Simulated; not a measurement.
## Geometry relaxation of AsNH6

The run: geometry relaxation of AsNH6. Method and program: RKS PBE-D4/def2-SVP.

Figures and captions count atoms from 1; the log counts them from 0 in places.

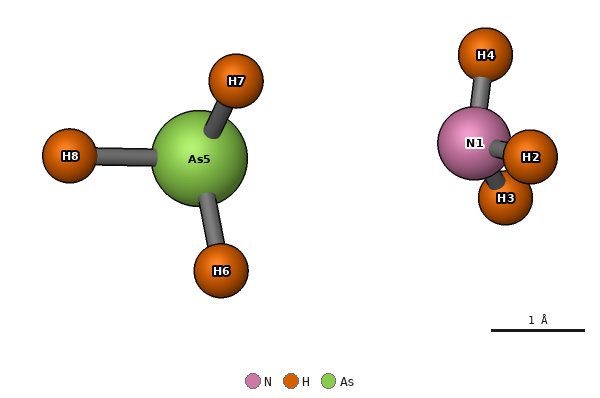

Fig. 1: The starting structure (ball-and-stick view, seen at a tilt; atoms are numbered from 1 in the order of the input). Bond lengths as drawn: As–H 1.49 to 1.50 Å and H–N 1.01 Å.

Input:
```yaml
crystal:
  periodic: [false, false, false]
  atoms:
    - {symbol: N, position_ang: [-0.023800, -0.066000, -1.718300]}
    - {symbol: H, position_ang: [0.792600, 0.520400, -1.838300]}
    - {symbol: H, position_ang: [0.084500, -0.859800, -2.337600]}
    - {symbol: H, position_ang: [-0.826800, 0.460100, -2.044100]}
    - {symbol: As, position_ang: [-0.362900, -0.294000, 1.498600]}
    - {symbol: H, position_ang: [1.077700, -0.557300, 1.797600]}
    - {symbol: H, position_ang: [-0.103300, 1.166700, 1.669000]}
    - {symbol: H, position_ang: [-0.638000, -0.370100, 2.973100]}
basis:
  gaussian: {orbitals: def2-SVP}
hamiltonian: {xc: pbe, dispersion: d4}
relax: {f_tol: 0.03, max_steps: 250}
```

Command:
```bash
dft run in.yaml --threads 4 --pin off --events-out ev --progress --plain --max-ram 9574MiB
```

The program's output:
```
Functional definition: PBE
  name "PBE"
  cite "Perdew, Burke & Ernzerhof, Phys. Rev. Lett. 77, 3865 (1996) doi:10.1103/PhysRevLett.77.3865"
  parent pbe
  parameter kappa = 0.804
  parameter beta = 0.06672455060314922
  exchange = pbe_x(kappa = kappa, mu = beta*pi^2/3)
  correlation = pbe_c(beta = beta)
883 factors; their error is unknown
mean field evaluation 1: about -62401.6545 eV, gradient 5.9e1 eV
mean field evaluation 2: about -62380.2044 eV, gradient 1.0e2 eV
mean field evaluation 4: about -62408.5012 eV, gradient 3.8e0 eV
mean field evaluation 8: about -62408.5561 eV, gradient 1.0e-1 eV
mean field evaluation 16: about -62408.5042 eV, gradient 4.8e-5 eV
mean field -62408.50420254 eV, -2293.4702274397 hartree, gradient 4.8e-5 eV, S^2 0.000000; 0 other end points of the search recorded, 0 dependent functions left out
the calculation of the forces begins
reference -62408.50423614 eV, -2293.4702286748 hartree; 23, 23 occupied and 53, 53 virtual orbitals, 883 factors
relax step   1: F+E_penalty+E_count = -62408.58710326 eV  Δ(F+E_penalty+E_count) = +0.000e0 eV  max|allowed force component| = 9.462e-1 eV/Å  Δτ_max = 0.0000 Å  (24 SCF iters, accepted)
these checks for a lower state are left out or cut short: starts, cluster_reference, orbital_swaps, neighbouring_geometries, increment
883 factors; their error is unknown
mean field -62408.62660367 eV, -2293.4747255985 hartree, gradient 1.2e-5 eV, S^2 0.000000; 0 other end points of the search recorded, 0 dependent functions left out
the calculation of the forces begins
reference -62408.62663768 eV, -2293.4747268483 hartree; 23, 23 occupied and 53, 53 virtual orbitals, 883 factors
relax step   2: F+E_penalty+E_count = -62408.70769542 eV  Δ(F+E_penalty+E_count) = -1.206e-1 eV  max|allowed force component| = 4.177e-1 eV/Å  Δτ_max = 0.1945 Å  (26 SCF iters, accepted)
these checks for a lower state are left out or cut short: starts, cluster_reference, orbital_swaps, neighbouring_geometries, increment
883 factors; their error is unknown
mean field -62408.61752213 eV, -2293.4743918581 hartree, gradient 2.1e-5 eV, S^2 0.000000; 0 other end points of the search recorded, 0 dependent functions left out
the calculation of the forces begins
reference -62408.61755564 eV, -2293.4743930896 hartree; 23, 23 occupied and 53, 53 virtual orbitals, 883 factors
relax step   3: F+E_penalty+E_count = -62408.70087978 eV  Δ(F+E_penalty+E_count) = +6.816e-3 eV  max|allowed force component| = 1.150e0 eV/Å  Δτ_max = 0.1943 Å  (26 SCF iters, rejected (line search))
these checks for a lower state are left out or cut short: starts, cluster_reference, orbital_swaps, neighbouring_geometries, increment
883 factors; their error is unknown
mean field evaluation 32: about -62408.6412 eV, gradient 4.4e0 eV
mean field -62408.65205558 eV, -2293.4756609387 hartree, gradient 5.5e-6 eV, S^2 0.000000; 0 other end points of the search recorded, 0 dependent functions left out
the calculation of the forces begins
reference -62408.65208940 eV, -2293.4756621817 hartree; 23, 23 occupied and 53, 53 virtual orbitals, 883 factors
relax step   4: F+E_penalty+E_count = -62408.73454208 eV  Δ(F+E_penalty+E_count) = -2.685e-2 eV  max|allowed force component| = 4.471e-1 eV/Å  Δτ_max = 0.0950 Å  (27 SCF iters, accepted)
these checks for a lower state are left out or cut short: starts, cluster_reference, orbital_swaps, neighbouring_geometries, increment
883 factors; their error is unknown
mean field -62408.66885197 eV, -2293.4762781948 hartree, gradient 2.5e-5 eV, S^2 0.000000; 0 other end points of the search recorded, 0 dependent functions left out
the calculation of the forces begins
reference -62408.66888535 eV, -2293.4762794214 hartree; 23, 23 occupied and 53, 53 virtual orbitals, 883 factors
relax step   5: F+E_penalty+E_count = -62408.75434226 eV  Δ(F+E_penalty+E_count) = -1.980e-2 eV  max|allowed force component| = 2.986e-1 eV/Å  Δτ_max = 0.1000 Å  (26 SCF iters, accepted)
these checks for a lower state are left out or cut short: starts, cluster_reference, orbital_swaps, neighbouring_geometries, increment
883 factors; their error is unknown
mean field -62408.68247134 eV, -2293.4767786975 hartree, gradient 2.4e-5 eV, S^2 0.000000; 0 other end points of the search recorded, 0 dependent functions left out
the calculation of the forces begins
reference -62408.68250413 eV, -2293.4767799023 hartree; 23, 23 occupied and 53, 53 virtual orbitals, 883 factors
relax step   6: F+E_penalty+E_count = -62408.77023302 eV  Δ(F+E_penalty+E_count) = -1.589e-2 eV  max|allowed force component| = 1.134e-1 eV/Å  Δτ_max = 0.1500 Å  (25 SCF iters, accepted)
these checks for a lower state are left out or cut short: starts, cluster_reference, orbital_swaps, neighbouring_geometries, increment
883 factors; their error is unknown
mean field -62408.68021800 eV, -2293.4766958888 hartree, gradient 2.6e-5 eV, S^2 0.000000; 0 other end points of the search recorded, 0 dependent functions left out
the calculation of the forces begins
reference -62408.68025057 eV, -2293.4766970855 hartree; 23, 23 occupied and 53, 53 virtual orbitals, 883 factors
relax step   7: F+E_penalty+E_count = -62408.77073171 eV  Δ(F+E_penalty+E_count) = -4.987e-4 eV  max|allowed force component| = 1.101e-1 eV/Å  Δτ_max = 0.0933 Å  (26 SCF iters, accepted)
these checks for a lower state are left out or cut short: starts, cluster_reference, orbital_swaps, neighbouring_geometries, increment
883 factors; their error is unknown
mean field evaluation 64: about -62408.6833 eV, gradient 7.2e-4 eV
mean field -62408.68328520 eV, -2293.4768086063 hartree, gradient 2.5e-5 eV, S^2 0.000000; 0 other end points of the search recorded, 0 dependent functions left out
the calculation of the forces begins
reference -62408.68331787 eV, -2293.4768098068 hartree; 23, 23 occupied and 53, 53 virtual orbitals, 883 factors
relax step   8: F+E_penalty+E_count = -62408.77289624 eV  Δ(F+E_penalty+E_count) = -2.165e-3 eV  max|allowed force component| = 7.895e-3 eV/Å  Δτ_max = 0.0367 Å  (27 SCF iters, accepted)
```

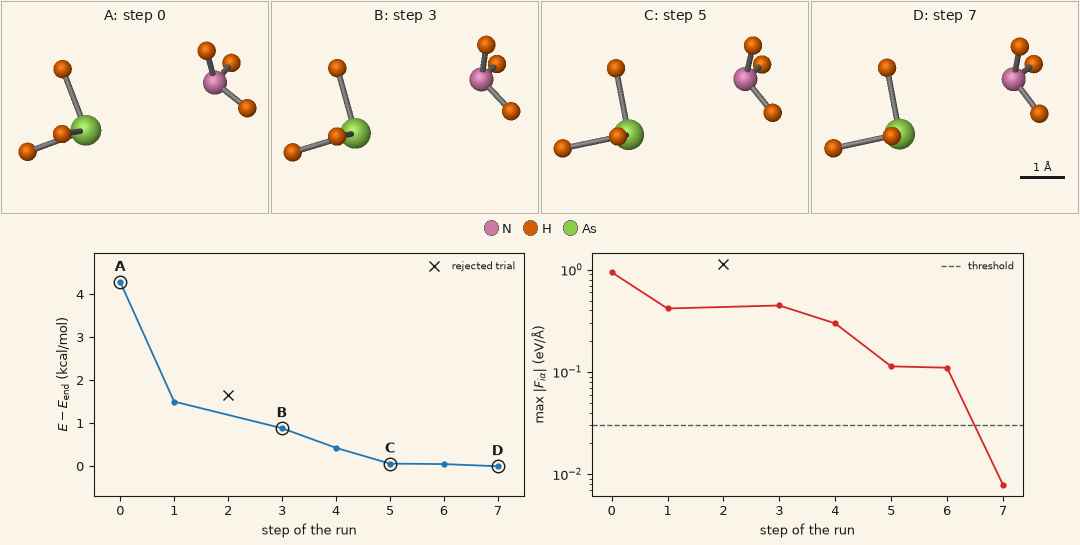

Fig. 2: Frames of the relaxation (ball-and-stick view, seen at a tilt) above the curves, on which the letters mark them (the first geometry is step 0 here and step 1 in the log).

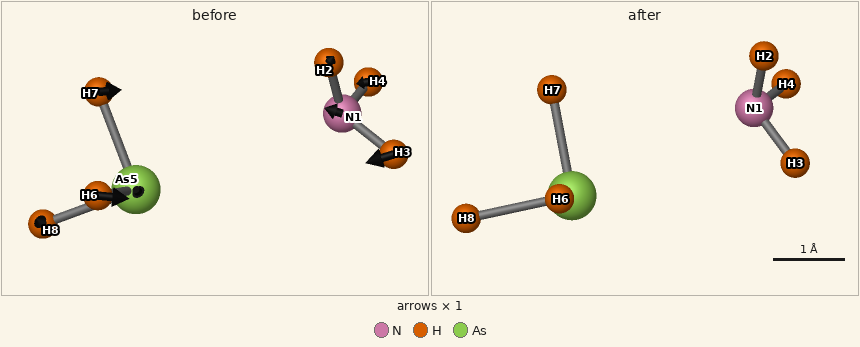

Fig. 3: Before (left) and after (right) the relaxation, at one scale (ball-and-stick view, seen at a tilt). The black arrows give the displacements, at true length. H6 moves most after the best rigid fit: 0.45 Å. Largest moves by element: H 0.45 Å, N 0.27 Å, As 0.18 Å. Among the contacts that change: As5–H8 1.502 → 1.556 Å, As5–H6 1.495 → 1.537 Å, N1–H2 1.012 → 1.030 Å. Among the angles that change: H6–As5–H7 89.0° → 92.0°, H6–As5–H8 88.4° → 91.2°. The energy falls by 4.28 kcal/mol in 7 geometry steps. Largest force component: 0.95 eV/Å at the start, 0.0079 eV/Å at the end. The line search rejected the trial step at point 2 (counted from 0) and went back. (Atoms are counted from 1 in the order of the input.)

```
883 factors; their error is unknown
mean field -62408.68328520 eV, -2293.4768086063 hartree, gradient 2.5e-5 eV, S^2 0.000000; 1 other end points of the search recorded, 0 dependent functions left out
the calculation of the forces begins
reference -62408.68331787 eV, -2293.4768098068 hartree; 23, 23 occupied and 53, 53 virtual orbitals, 883 factors
Total energy: -62408.77292890 eV, -2293.4801029516 hartree
Atom 0 at     0.082195     0.054816    -1.499395 Å, force    -0.001038    -0.003560    -0.003481 eV/Å
Atom 1 at     0.847865     0.583049    -1.940643 Å, force     0.003626     0.002291     0.000719 eV/Å
Atom 2 at     0.127438    -0.887371    -1.911487 Å, force     0.000586    -0.002421    -0.001625 eV/Å
Atom 3 at    -0.784186     0.467461    -1.871728 Å, force    -0.002463     0.001810    -0.004066 eV/Å
Atom 4 at    -0.527717    -0.364893     1.464185 Å, force     0.001125     0.004648    -0.003061 eV/Å
Atom 5 at     0.971557    -0.693328     1.379210 Å, force    -0.007895     0.002966     0.005630 eV/Å
Atom 6 at    -0.256768     1.144650     1.362051 Å, force    -0.001325    -0.006417     0.007700 eV/Å
Atom 7 at    -0.460383    -0.304384     3.017808 Å, force     0.007385     0.000683    -0.001814 eV/Å
Dipole moment:     0.081893     0.064075    -0.564652 e Å
```

Trajectory as extended XYZ (Å, eV, eV/Å), 8 frames, from step=1 to step=8:
```
8
Properties=species:S:1:pos:R:3:forces:R:3 step=1 energy=-62408.58710
N    -0.0238   -0.0660   -1.7183   -0.0454  -0.1776   0.7778
H     0.7926    0.5204   -1.8383    0.4887   0.4027  -0.1952
H     0.0845   -0.8598   -2.3376    0.0696  -0.4741  -0.4020
H    -0.8268    0.4601   -2.0441   -0.4179   0.3144  -0.2164
As   -0.3629   -0.2940    1.4986   -0.8550  -0.6818  -0.8508
H     1.0777   -0.5573    1.7976    0.8786  -0.2562   0.0145
H    -0.1033    1.1667    1.6690    0.0866   0.9462  -0.0675
H    -0.6380   -0.3701    2.9731   -0.2052  -0.0736   0.9396
8
Properties=species:S:1:pos:R:3:forces:R:3 step=2 energy=-62408.70769
N     0.0367   -0.0249   -1.7170    0.3811   0.1534   0.1170
H     0.8309    0.5721   -2.0219   -0.4177  -0.2761  -0.0097
H     0.0736   -0.8874   -2.2785    0.0535   0.1073   0.0049
H    -0.8276    0.4568   -1.9943    0.0435   0.0573  -0.0549
As   -0.4026   -0.3184    1.5536   -0.1939  -0.1486  -0.2125
H     1.0906   -0.6172    1.7590    0.0591  -0.0108  -0.0136
H    -0.1466    1.1951    1.6247    0.0127   0.0658  -0.0144
H    -0.6551   -0.3761    3.0743    0.0618   0.0517   0.1832
8
Properties=species:S:1:pos:R:3:forces:R:3 step=3 energy=-62408.70088 accepted=F
N     0.1183    0.0431   -1.6483    0.7167   0.2856  -0.8216
H     0.8367    0.6089   -2.2115   -1.1497  -0.9197   0.7182
H     0.0754   -0.9071   -2.0852    0.1617   0.6475   0.1936
H    -0.8061    0.4592   -1.8626    0.2856  -0.0058  -0.0065
As   -0.4668   -0.3615    1.5169    0.1841   0.1593   0.2303
H     1.0438   -0.6557    1.6737   -0.1234  -0.0088  -0.0971
H    -0.1897    1.1607    1.5447   -0.0511  -0.1239  -0.0827
H    -0.6118   -0.3476    3.0723   -0.0238  -0.0342  -0.1342
8
Properties=species:S:1:pos:R:3:forces:R:3 step=4 energy=-62408.73454
N     0.0729    0.0068   -1.6714    0.3676   0.1713  -0.1343
H     0.8302    0.5874   -2.0932   -0.4471  -0.3385   0.1445
H     0.0809   -0.8906   -2.1839    0.0538   0.1736   0.0728
H    -0.8126    0.4590   -1.9411    0.0653   0.0200  -0.0071
As   -0.4413   -0.3425    1.5382   -0.0176  -0.0047   0.0288
H     1.0631   -0.6402    1.6986   -0.0386  -0.0088  -0.0519
H    -0.1718    1.1756    1.5705   -0.0208  -0.0337  -0.0423
H    -0.6214   -0.3555    3.0823    0.0375   0.0209  -0.0104
8
Properties=species:S:1:pos:R:3:forces:R:3 step=5 energy=-62408.75434
N     0.0846    0.0196   -1.6047    0.2624   0.1179  -0.1022
H     0.8307    0.5890   -2.0502   -0.2986  -0.2285   0.1124
H     0.0913   -0.8877   -2.0966    0.0390   0.1098   0.0510
H    -0.8038    0.4623   -1.8782    0.0299   0.0215  -0.0062
As   -0.4667   -0.3556    1.4957    0.0343   0.0316   0.0711
H     1.0424   -0.6574    1.6023   -0.0645  -0.0008  -0.0550
H    -0.1956    1.1632    1.4833   -0.0237  -0.0601  -0.0390
H    -0.5828   -0.3333    3.0485    0.0210   0.0087  -0.0320
8
Properties=species:S:1:pos:R:3:forces:R:3 step=6 energy=-62408.77023
N     0.1046    0.0442   -1.5419    0.0372   0.0041   0.0300
H     0.8392    0.5904   -2.0161   -0.0482  -0.0399   0.0180
H     0.1154   -0.8827   -1.9901    0.0137   0.0179   0.0013
H    -0.7859    0.4700   -1.8325   -0.0057   0.0146  -0.0188
As   -0.5186   -0.3759    1.4865    0.1134   0.0770   0.0344
H     0.9904   -0.6889    1.4651   -0.0708   0.0023  -0.0252
H    -0.2473    1.1380    1.3881   -0.0234  -0.0596  -0.0143
H    -0.4977   -0.2951    3.0409   -0.0162  -0.0163  -0.0254
8
Properties=species:S:1:pos:R:3:forces:R:3 step=7 energy=-62408.77073
N     0.0868    0.0559   -1.4800   -0.0136   0.0036  -0.1101
H     0.8463    0.5845   -1.9357   -0.0467  -0.0377   0.0331
H     0.1213   -0.8865   -1.8971   -0.0018   0.0638   0.0209
H    -0.7866    0.4730   -1.8363    0.0666  -0.0351   0.0216
As   -0.5202   -0.3719    1.4463    0.0576   0.0386   0.0308
H     0.9849   -0.6982    1.3728   -0.0854   0.0309   0.0287
H    -0.2586    1.1413    1.3255   -0.0046  -0.0686   0.0359
H    -0.4740   -0.2981    3.0045    0.0281   0.0047  -0.0610
8
Properties=species:S:1:pos:R:3:forces:R:3 step=8 energy=-62408.77290
N     0.0822    0.0548   -1.4994   -0.0010  -0.0036  -0.0035
H     0.8479    0.5830   -1.9406    0.0036   0.0023   0.0007
H     0.1274   -0.8874   -1.9115    0.0006  -0.0024  -0.0016
H    -0.7842    0.4675   -1.8717   -0.0025   0.0018  -0.0041
As   -0.5277   -0.3649    1.4642    0.0011   0.0046  -0.0031
H     0.9716   -0.6933    1.3792   -0.0079   0.0030   0.0056
H    -0.2568    1.1446    1.3621   -0.0013  -0.0064   0.0077
H    -0.4604   -0.3044    3.0178    0.0074   0.0007  -0.0018
```

Results in brief:

```tsv
quantity	value
outcome	converged
total energy	−62408.7729 eV
mean-field energy	−62408.6833 eV
dispersion energy	−0.0896 eV
SCF solution under orbital rotations	stable
largest force (length of the vector) at the end	0.010 eV/Å
dipole moment	2.76 D
hardware	4 threads of AMD EPYC, 31 GiB of memory available, shared host
wall time	1.9 s (CPU time 6 s)
peak memory	0.16 GiB
```
